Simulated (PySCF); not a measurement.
C$_{3}$H$_{2}$O (charge +1): property calculation

C$_{3}$H$_{2}$O, charge +1, multiplicity 2, SMILES [CH2+][C]=C=O, computed with MS2/6-31G*, ROKS, dispersion D3(op) (PySCF 2.14.0).

The geometry was optimised with HF/pcseg-0.

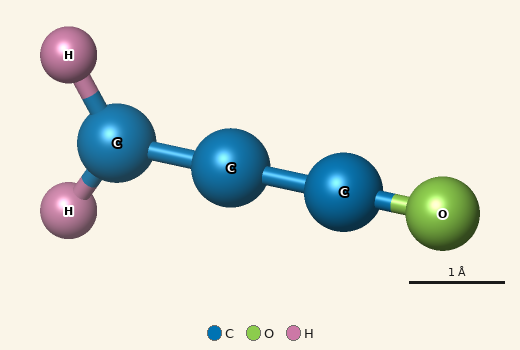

Fig. 1: The structure (ball-and-stick view, seen at a tilt). Bond lengths as drawn: C–C 1.31 to 1.32 Å, C–H 1.08 Å and C–O 1.15 Å.

### Input (input.py)
```python
import numpy
from pyscf import gto, scf, dft, lo

mol = gto.Mole()
mol.atom = [
    ('C', (-0.311386, 0.951180, -0.309019)),
    ('C', (0.062333, -0.267362, 0.049861)),
    ('C', (0.430331, -1.472211, 0.402450)),
    ('O', (0.753398, -2.530727, 0.711901)),
    ('H', (0.273838, 1.530941, -1.009641)),
    ('H', (-1.211355, 1.398801, 0.089867)),
]
mol.basis = '6-31g*'
mol.verbose = 4
mol.charge = 1
mol.max_memory = 1860
mol.cart = True
mol.spin = 1
mol.build()

mf = dft.ROKS(mol, xc='ms2')
mf = mf.density_fit(auxbasis='cc-pvdz-jkfit')
mf.disp = 'd3op'
mf.kernel()
if not mf.converged:
    mf = mf.newton().run(mf.mo_coeff, mf.mo_occ)

etot = mf.e_tot
print(f'total energy: {etot:.8f} hartree')
mf.analyze()
quad = mf.quad_moment()
occ = mf.mo_coeff[:, mf.mo_occ > 0]
iaos = lo.vec_lowdin(lo.iao.iao(mol, occ), mf.get_ovlp())
c = iaos.T @ mf.get_ovlp() @ occ
pop_iao, q_iao = scf.hf.mulliken_pop(lo.iao.reference_mol(mol), (c * mf.mo_occ[mf.mo_occ > 0]) @ c.T, numpy.eye(c.shape[0]), verbose=0)
print('IAO charges', numpy.round(q_iao, 4))
```

Launch command:
```bash
OMP_NUM_THREADS=1 python input.py
```

### Log
```
PySCF version 2.14.0

[INPUT] num. atoms = 6
[INPUT] num. electrons = 27
[INPUT] charge = 1
[INPUT] spin (= nelec alpha-beta = 2S) = 1
[INPUT] symmetry False subgroup None
[INPUT] Mole.unit = angstrom
[INPUT] Cartesian GTO integrals (6d 10f)
[INPUT] Symbol           X                Y                Z      unit          X                Y                Z       unit  Magmom
[INPUT]  1 C     -0.311386000000   0.951180000000  -0.309019000000 AA   -0.588434259024   1.797469695164  -0.583961277287 Bohr   0.0
[INPUT]  2 C      0.062333000000  -0.267362000000   0.049861000000 AA    0.117792298523  -0.505240956116   0.094223634297 Bohr   0.0
[INPUT]  3 C      0.430331000000  -1.472211000000   0.402450000000 AA    0.813207732910  -2.782075587572   0.760520278831 Bohr   0.0
[INPUT]  4 O      0.753398000000  -2.530727000000   0.711901000000 AA    1.423715882795  -4.782380926042   1.345297917804 Bohr   0.0
[INPUT]  5 H      0.273838000000   1.530941000000  -1.009641000000 AA    0.517478822499   2.893059202868  -1.907944974132 Bohr   0.0
[INPUT]  6 H     -1.211355000000   1.398801000000   0.089867000000 AA   -2.289129189623   2.643350792768   0.169824017636 Bohr   0.0

nuclear repulsion = 88.3477150099034
number of shells = 28
number of NR pGTOs = 120
number of NR cGTOs = 64
basis = 6-31g*
ecp = {}

******** <class 'pyscf.df.df_jk.DFROKS'> ********
method = DFROKS
initial guess = minao
damping factor = 0
level_shift factor = 0
DIIS = <class 'pyscf.scf.diis.CDIIS'>
diis_start_cycle = 1
diis_space = 8
diis_damp = 0
SCF conv_tol = 1e-09
SCF conv_tol_grad = None
SCF max_cycles = 50
direct_scf = False
num. doubly occ = 13  num. singly occ = 1
XC library pyscf.dft.libxc version 7.0.0
    S. Lehtola, C. Steigemann, M. J.T. Oliveira, and M. A.L. Marques.,  SoftwareX 7, 1–5 (2018)
XC functionals = ms2
    J. P. Perdew, A. Ruzsinszky, G. I. Csonka, L. A. Constantin, and J. Sun.,  Phys. Rev. Lett. 103, 026403 (2009)
radial grids:
    Treutler-Ahlrichs [JCP 102, 346 (1995); DOI:10.1063/1.469408] (M4) radial grids

becke partition: Becke, JCP 88, 2547 (1988); DOI:10.1063/1.454033
pruning grids: <function nwchem_prune>
grids dens level: 3
symmetrized grids: False
atomic radii adjust function: <function treutler_atomic_radii_adjust>
small_rho_cutoff = 0
Set gradient conv threshold to 3.16228e-05
tot grids = 76056
Calc dispersion correction with DFTD3.
Parameters: xc=ms2, version=d3op, atm=False
init E= -191.213744311024
  HOMO = -0.257113578731995  LUMO = -0.170330669453639  gap/eV = 2.36148
cycle= 1 E= -190.304948291807  delta_E= 0.909  |g|= 0.647  |ddm|= 2.19
  HOMO = -0.480583101666507  LUMO = -0.370154575031173  gap/eV = 3.00491
cycle= 2 E= -189.315342672877  delta_E= 0.99  |g|= 2.12  |ddm|= 1.55
  HOMO = -0.481697380339939  LUMO = -0.381029875253265  gap/eV = 2.73930
cycle= 3 E= -190.368273390825  delta_E= -1.05  |g|= 0.288  |ddm|= 1.33
  HOMO = -0.47375058429582  LUMO = -0.382671648099666  gap/eV = 2.47838
cycle= 4 E= -190.39116828685  delta_E= -0.0229  |g|= 0.14  |ddm|= 0.286
  HOMO = -0.480529919073224  LUMO = -0.379520454467516  gap/eV = 2.74861
cycle= 5 E= -190.396456255369  delta_E= -0.00529  |g|= 0.0675  |ddm|= 0.116
  HOMO = -0.475267104255828  LUMO = -0.380261331133648  gap/eV = 2.58524
cycle= 6 E= -190.397711586095  delta_E= -0.00126  |g|= 0.00659  |ddm|= 0.0428
  HOMO = -0.476073538854813  LUMO = -0.380516414876001  gap/eV = 2.60024
cycle= 7 E= -190.3977271536  delta_E= -1.56e-05  |g|= 0.00181  |ddm|= 0.00623
  HOMO = -0.475745115179691  LUMO = -0.380288284242932  gap/eV = 2.59751
cycle= 8 E= -190.397728119443  delta_E= -9.66e-07  |g|= 0.000414  |ddm|= 0.00141
  HOMO = -0.475791613489384  LUMO = -0.380356682208454  gap/eV = 2.59692
cycle= 9 E= -190.397728163343  delta_E= -4.39e-08  |g|= 6.67e-05  |ddm|= 0.000355
  HOMO = -0.475781124811098  LUMO = -0.380355212101771  gap/eV = 2.59667
cycle= 10 E= -190.397728165029  delta_E= -1.69e-09  |g|= 1.56e-05  |ddm|= 8.09e-05
  HOMO = -0.475781833258147  LUMO = -0.380355801836444  gap/eV = 2.59667
cycle= 11 E= -190.397728165131  delta_E= -1.02e-10  |g|= 4.11e-06  |ddm|= 1.59e-05
  HOMO = -0.475781851334548  LUMO = -0.380355809820313  gap/eV = 2.59667
```

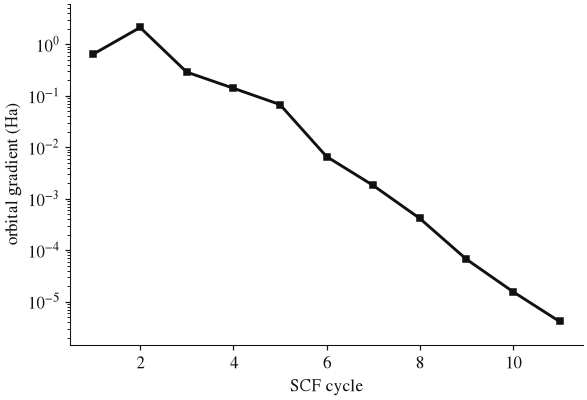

Fig. 2: Convergence of the self-consistent field: orbital gradient against the SCF cycle. The residual comes down, with one marked jump up, by a factor of about 3, at step 2.

```
Extra cycle  E= -190.397728165096  delta_E= 3.54e-11  |g|= 1.31e-05  |ddm|= 9.45e-06
converged SCF energy = -190.397728165096
total energy: -190.39772817 hartree
**** SCF Summaries ****
Total Energy =                        -190.397728165095771
Nuclear Repulsion Energy =              88.347715009903411
One-electron Energy =                 -424.141903882302017
Two-electron Energy =                  145.396981618967430
Two-electron Coulomb Energy =          170.618809215855947
DFT Exchange-Correlation Energy =      -25.221827596888520
HOMO-LUMO gap [eV] =                     2.596674852004405
Empirical Dispersion Energy =           -0.000520911664585
**** MO energy ****
                Roothaan           | alpha              | beta
MO #1   energy= -19.2832562916389  | -19.2860834588684  | -19.2804291244095  occ= 2
MO #2   energy= -10.4287512846149  | -10.4296637014068  | -10.427838867823   occ= 2
MO #3   energy= -10.3545280658791  | -10.3590225009692  | -10.3500336307891  occ= 2
MO #4   energy= -10.3418397963911  | -10.3419901842686  | -10.3416894085136  occ= 2
MO #5   energy= -1.36951257890165  | -1.37466379794086  | -1.36436135986243  occ= 2
MO #6   energy= -1.05730335184055  | -1.06968934170011  | -1.04491736198104  occ= 2
MO #7   energy= -0.954639070314383 | -0.959713363306204 | -0.949564777322585 occ= 2
MO #8   energy= -0.751899021287393 | -0.756328295907287 | -0.747469746667489 occ= 2
MO #9   energy= -0.731299197100203 | -0.734736060225713 | -0.727862333974693 occ= 2
MO #10  energy= -0.701718740707387 | -0.71381636731707  | -0.689621163439447 occ= 2
MO #11  energy= -0.686542813939724 | -0.687470196959741 | -0.685615430919708 occ= 2
MO #12  energy= -0.671635350241783 | -0.682365503217    | -0.66090517812139  occ= 2
MO #13  energy= -0.552938924158647 | -0.554188137768543 | -0.551689710548773 occ= 2
MO #14  energy= -0.475781851334548 | -0.512753093392987 | -0.438810464256305 occ= 1
MO #15  energy= -0.380355809820313 | -0.381776609529876 | -0.378935010110759 occ= 0
MO #16  energy= -0.225508107435423 | -0.244435714393146 | -0.20658058660825  occ= 0
MO #17  energy= -0.167431630865875 | -0.170560516237973 | -0.164302745493772 occ= 0
MO #18  energy= -0.131088463914701 | -0.140446091336398 | -0.121730836492997 occ= 0
MO #19  energy= -0.0936172611446944 | -0.0969965655732499 | -0.0902379567161342 occ= 0
MO #20  energy= -0.0244011827944703 | -0.0301711853859091 | -0.0186311969716463 occ= 0
MO #21  energy= 0.0255208684845831 | 0.0195836791848734 | 0.0314580577843232 occ= 0
MO #22  energy= 0.10648829796722   | 0.103129920375511  | 0.109846675558923  occ= 0
MO #23  energy= 0.238275368570789  | 0.233466359835947  | 0.243084377305632  occ= 0
MO #24  energy= 0.250181649086302  | 0.246149263633424  | 0.254214034538957  occ= 0
MO #25  energy= 0.251319366858059  | 0.243975617861797  | 0.258663105789113  occ= 0
MO #26  energy= 0.320874498394547  | 0.318419455692736  | 0.323329541096358  occ= 0
MO #27  energy= 0.370081376706164  | 0.360131827552252  | 0.380030921425873  occ= 0
MO #28  energy= 0.39287902586153   | 0.387612951454782  | 0.398145100268253  occ= 0
MO #29  energy= 0.460488708555602  | 0.453279944747754  | 0.467697472363446  occ= 0
MO #30  energy= 0.546589078994431  | 0.541624413999283  | 0.551553743989586  occ= 0
MO #31  energy= 0.597864933994934  | 0.592221034135173  | 0.60350883580712   occ= 0
MO #32  energy= 0.607892249965297  | 0.602138428312622  | 0.613646069341544  occ= 0
MO #33  energy= 0.647702678028026  | 0.643867706305626  | 0.651537649750425  occ= 0
MO #34  energy= 0.698301937765367  | 0.694317502354104  | 0.702286373176624  occ= 0
MO #35  energy= 0.787704929235053  | 0.784807057874703  | 0.790602800595396  occ= 0
MO #36  energy= 0.806845086999485  | 0.80138030731242   | 0.812309866686549  occ= 0
MO #37  energy= 0.849552859873892  | 0.841983847332624  | 0.857121874761622  occ= 0
MO #38  energy= 0.912095970989211  | 0.90833378047028   | 0.915858161508103  occ= 0
MO #39  energy= 1.01598736357585   | 1.01266291134973   | 1.01931181580196   occ= 0
MO #40  energy= 1.12756159652694   | 1.11444550577764   | 1.14067768727631   occ= 0
MO #41  energy= 1.13635136585981   | 1.13180904024403   | 1.14089369147617   occ= 0
MO #42  energy= 1.1443333301803    | 1.13305310481411   | 1.15561355554649   occ= 0
MO #43  energy= 1.19823429379431   | 1.19125600485635   | 1.20521258122501   occ= 0
MO #44  energy= 1.27056724222586   | 1.26394737600976   | 1.2771871084419    occ= 0
MO #45  energy= 1.39424368136451   | 1.37814841032187   | 1.41033895240716   occ= 0
MO #46  energy= 1.4823412289414    | 1.47886933036112   | 1.48581312752168   occ= 0
MO #47  energy= 1.51942105579524   | 1.50281598748334   | 1.53602612410698   occ= 0
MO #48  energy= 1.53307812572799   | 1.52812172460396   | 1.53803452685235   occ= 0
MO #49  energy= 1.63564851456501   | 1.62622213670397   | 1.64507489372572   occ= 0
MO #50  energy= 1.70885809231213   | 1.69943348903248   | 1.71828269559178   occ= 0
MO #51  energy= 1.74617285009794   | 1.73349510374786   | 1.75885059644802   occ= 0
MO #52  energy= 1.89144801556645   | 1.88423993208691   | 1.89865609904601   occ= 0
MO #53  energy= 1.92565925328365   | 1.91932105059417   | 1.93199745597317   occ= 0
MO #54  energy= 2.04424838925984   | 2.03886953455428   | 2.0496272439654    occ= 0
MO #55  energy= 2.17478157449227   | 2.16623644610979   | 2.18332670269346   occ= 0
MO #56  energy= 2.46540227334857   | 2.45702987250814   | 2.47377467418903   occ= 0
MO #57  energy= 2.76135148999885   | 2.75525077689931   | 2.76745220309841   occ= 0
MO #58  energy= 2.8075635341488    | 2.8013447497189    | 2.8137823185787    occ= 0
MO #59  energy= 2.82834602024225   | 2.81717197207548   | 2.83952006935136   occ= 0
MO #60  energy= 3.21019157988802   | 3.20492915166186   | 3.21545400811424   occ= 0
MO #61  energy= 3.80254267166042   | 3.79221877809212   | 3.81286656522872   occ= 0
MO #62  energy= 3.97353159092041   | 3.96531708271535   | 3.98174609912551   occ= 0
MO #63  energy= 4.32164973831576   | 4.31453235990355   | 4.32876711672826   occ= 0
MO #64  energy= 4.79963293772416   | 4.78952682898678   | 4.80973904646163   occ= 0
 ** Mulliken pop on meta-lowdin orthogonal AOs  **
 ** Mulliken pop  **
pop of  0  C 1s           1.99992
pop of  0  C 2s           1.03300
pop of  0  C 3s           0.00654
pop of  0  C 2px          1.02983
pop of  0  C 2py          1.00684
pop of  0  C 2pz          0.88261
pop of  0  C 3px          0.00540
pop of  0  C 3py          0.01157
pop of  0  C 3pz          0.00375
pop of  0  C 3dxx         0.00114
pop of  0  C 3dxy         0.00194
pop of  0  C 3dxz         0.00269
pop of  0  C 3dyy         0.00099
pop of  0  C 3dyz         0.00184
pop of  0  C 3dzz         0.00084
pop of  1  C 1s           1.99992
pop of  1  C 2s           0.91915
pop of  1  C 3s           0.01223
pop of  1  C 2px          0.90271
pop of  1  C 2py          1.07604
pop of  1  C 2pz          0.99654
pop of  1  C 3px          0.00529
pop of  1  C 3py          0.01147
pop of  1  C 3pz          0.00433
pop of  1  C 3dxx         0.00113
pop of  1  C 3dxy         0.00134
pop of  1  C 3dxz         0.00013
pop of  1  C 3dyy         0.00043
pop of  1  C 3dyz         0.00107
pop of  1  C 3dzz         0.00107
pop of  2  C 1s           1.99992
pop of  2  C 2s           0.82712
pop of  2  C 3s           0.01863
pop of  2  C 2px          0.84553
pop of  2  C 2py          0.94190
pop of  2  C 2pz          0.81758
pop of  2  C 3px          0.00929
pop of  2  C 3py          0.02177
pop of  2  C 3pz          0.00935
pop of  2  C 3dxx         0.00213
pop of  2  C 3dxy         0.00369
pop of  2  C 3dxz         0.00059
pop of  2  C 3dyy         0.00118
pop of  2  C 3dyz         0.00360
pop of  2  C 3dzz         0.00212
pop of  3  O 1s           1.99997
pop of  3  O 2s           1.66308
pop of  3  O 3s           0.00824
pop of  3  O 2px          1.40739
pop of  3  O 2py          1.48547
pop of  3  O 2pz          1.41158
pop of  3  O 3px          0.00519
pop of  3  O 3py          0.00686
pop of  3  O 3pz          0.00507
pop of  3  O 3dxx         0.00249
pop of  3  O 3dxy         0.00520
pop of  3  O 3dxz         0.00080
pop of  3  O 3dyy         0.00376
pop of  3  O 3dyz         0.00509
pop of  3  O 3dzz         0.00250
pop of  4  H 1s           0.76314
pop of  4  H 2s           0.01743
pop of  5  H 1s           0.76314
pop of  5  H 2s           0.01748
 ** Mulliken atomic charges  **
charge of    0C =      0.01110
charge of    1C =      0.06715
charge of    2C =      0.49562
charge of    3O =     -0.01268
charge of    4H =      0.21944
charge of    5H =      0.21938

WARN: System has nonzero charge 1; the dipole moment is origin-dependent.
Location of origin: [0. 0. 0.]

Dipole moment(X, Y, Z, Debye): -0.02055, -0.25068, -0.06910
Traceless quadrupole moment (Debye*A):

IAO charges [-0.0729  0.0581  0.5312 -0.0368  0.2602  0.2602]
```

### Key numbers

- outcome: converged
- total energy: −190.397728 hartree
- dispersion energy: −0.000521 hartree
- basis functions: 64
- ⟨S²⟩: 0.750
- hardware: 1 thread of Intel Xeon (Granite Rapids), 16 GiB of memory available, shared host
- wall time: 6.6 s
- peak memory: 0.34 GiB

The record of the run, not the program, notes: dipole of an ion depends on the origin.
